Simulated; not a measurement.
# BHO (singlet): inputs that go wrong at a displaced geometry (v1)

3 inputs are run for BHO (singlet) as typed; the log has to tell whether the result can be used and what must change.

The runs use an electronic-structure code, Gaussian basis; the settings change from run to run.

7 further runs of the same task are left out: 1 for a known fault of the program, 1 for a mislabelled method, 5 set aside as unsound or not needed.

## 1. What is computed

The geometry is a PBE0/def2-TZVP stationary point (not a proven minimum) with its atoms shifted at random (size 0.040 Å).

3 atoms, charge 0, spin multiplicity 1.

Atoms are counted from 1 here; the program's logs count them from 0.

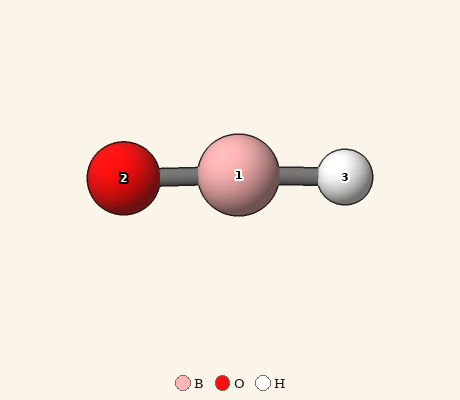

The geometry (boron pink, oxygen red, hydrogen white); atoms are numbered from 1 in the order of the file.

## 2. Attempt 1

in.yaml reads:

```yaml
crystal:
  periodic: [false, false, false]
  atoms:
    - {symbol: B, position_ang: [-0.015433, -0.009008, 0.030058]}
    - {symbol: O, position_ang: [-0.016266, -0.025151, -1.179056]}
    - {symbol: H, position_ang: [0.031698, 0.034159, 1.148998]}
basis:
  gaussian: {orbitals: "6-31G*"}
correlation: {active_space: {window: {electrons: 2, orbitals: 2}, states: [{multiplicity: 1, irrep: T2g, weights: [1]}]}}
accuracy: high
```

Launch:

```sh
$ dft run in.yaml --threads 1 --pin off --events-out ev --progress --plain --max-ram 2393MiB
```

The program printed:

```text
Functional definition: HF
  name "HF"
  cite "Fock, Z. Phys. 61, 126 (1930) doi:10.1007/BF01340294"
  parent pbe
  exchange = exact_x
  correlation = 0
the irreps are read with x along [-0.006, 0.009, 1.000], y along [0.854, 0.520, -0.000] and z along [-0.520, 0.854, -0.011] of the geometry given
578 factors; integrals over basis functions are off by at most 2.4e-9 eV
mean field evaluation 1: about -2722.0653 eV, gradient 4.0e1 eV
mean field evaluation 2: about -2722.0695 eV, gradient 4.0e1 eV
mean field evaluation 4: about -2725.5703 eV, gradient 2.1e0 eV
mean field evaluation 8: about -2725.5928 eV, gradient 1.2e-1 eV
mean field -2725.59284998 eV, -100.1636897635 hartree, gradient 1.9e-8 eV, S^2 0.000000; 0 other end points of the search recorded, 0 dependent functions left out
reference -2725.59284998 eV, -100.1636897635 hartree; 7, 7 occupied and 25, 25 virtual orbitals, 578 factors
Error: the irrep T2g is not accepted for these orbitals, which take A', A'', or 1 to 2
```

Run time: 0.18 s. Hardware: 1 thread of Arm Neoverse V1, shared host.

**Diagnosis.** The run stopped with an error. The symmetry label isn't in the molecule's group. Fix: name an irrep that the log lists.

## 3. Attempt 2

in.yaml reads:

```yaml
crystal:
  periodic: [false, false, false]
  atoms:
    - {symbol: B, position_ang: [-0.015433, -0.009008, 0.030058]}
    - {symbol: O, position_ang: [-0.016266, -0.025151, -1.179056]}
    - {symbol: H, position_ang: [0.031698, 0.034159, 1.148998]}
basis:
  gaussian: {orbitals: cc-pVTZ-DK}
correlation: {active_space: {window: {electrons: 2, orbitals: 2}, states: [{multiplicity: 1, weights: [1, 1]}], root: 2}}
accuracy: high
```

The command is unchanged.

The program printed:

```text
Error: the active space averages no state 2, counted from zero
```

Run time: 0.03 s. Hardware: 1 thread of Arm Neoverse V1, shared host.

Diagnosis: The run was refused. The root asked for lies beyond the states averaged. To mend it, average more states or name a lower root.

## 4. Attempt 3

in.yaml reads:

```yaml
crystal:
  periodic: [false, false, false]
  atoms:
    - {symbol: B, position_ang: [-0.015433, -0.009008, 0.030058]}
    - {symbol: O, position_ang: [-0.016266, -0.025151, -1.179056]}
    - {symbol: H, position_ang: [0.031698, 0.034159, 1.148998]}
basis:
  gaussian: {orbitals: STO-3G}
correlation: {method: fic_mrcisd_q, electrons: outside_noble_gas, active_space: {window: {electrons: 2, orbitals: 2}, states: [{multiplicity: 1, irrep: T2g, weights: [1]}]}}
scf: {lower_state_search: off}
```

The command is unchanged.

The program printed:

```text
Functional definition: HF
  name "HF"
  cite "Fock, Z. Phys. 61, 126 (1930) doi:10.1007/BF01340294"
  parent pbe
  exchange = exact_x
  correlation = 0
these checks for a lower state are left out or cut short: stability, starts, cluster_reference, orbital_swaps, neighbouring_geometries, increment
the irreps are read with x along [-0.006, 0.009, 1.000], y along [0.854, 0.520, -0.000] and z along [-0.520, 0.854, -0.011] of the geometry given
167 factors; integrals over basis functions are off by at most 3.9e-8 eV
mean field evaluation 1: about -2685.4921 eV, gradient 3.2e1 eV
mean field evaluation 2: about -2685.4986 eV, gradient 3.2e1 eV
mean field evaluation 4: about -2689.1191 eV, gradient 1.8e0 eV
mean field evaluation 8: about -2689.1354 eV, gradient 5.2e-2 eV
mean field -2689.13537037 eV, -98.8239020997 hartree, gradient 9.1e-7 eV, S^2 0.000000; 0 other end points of the search recorded, 0 dependent functions left out
reference -2689.13537037 eV, -98.8239020997 hartree; 7, 7 occupied and 4, 4 virtual orbitals, 167 factors
Error: the irrep T2g is not accepted for these orbitals, which take A', A'', or 1 to 2
```

It took 0.06 s on 1 thread of Arm Neoverse V1, shared host.

**Diagnosis.** The run stopped with an error. The symmetry label isn't in the molecule's group. To mend it, name an irrep that the log lists.

## 5. How the runs ended

```tsv
attempt	level	ended	cause	time
1	CASSCF(2,2)/6-31G*	stopped by an error	the symmetry label isn't in the molecule's group	0.18 s
2	CASSCF(2,2)/cc-pVTZ-DK	refused	the root asked for lies beyond the states averaged	0.03 s
3	MRCISD+Q(2,2)/STO-3G	stopped by an error	the symmetry label isn't in the molecule's group	0.06 s
```

2 stopped by an error, 1 refused.
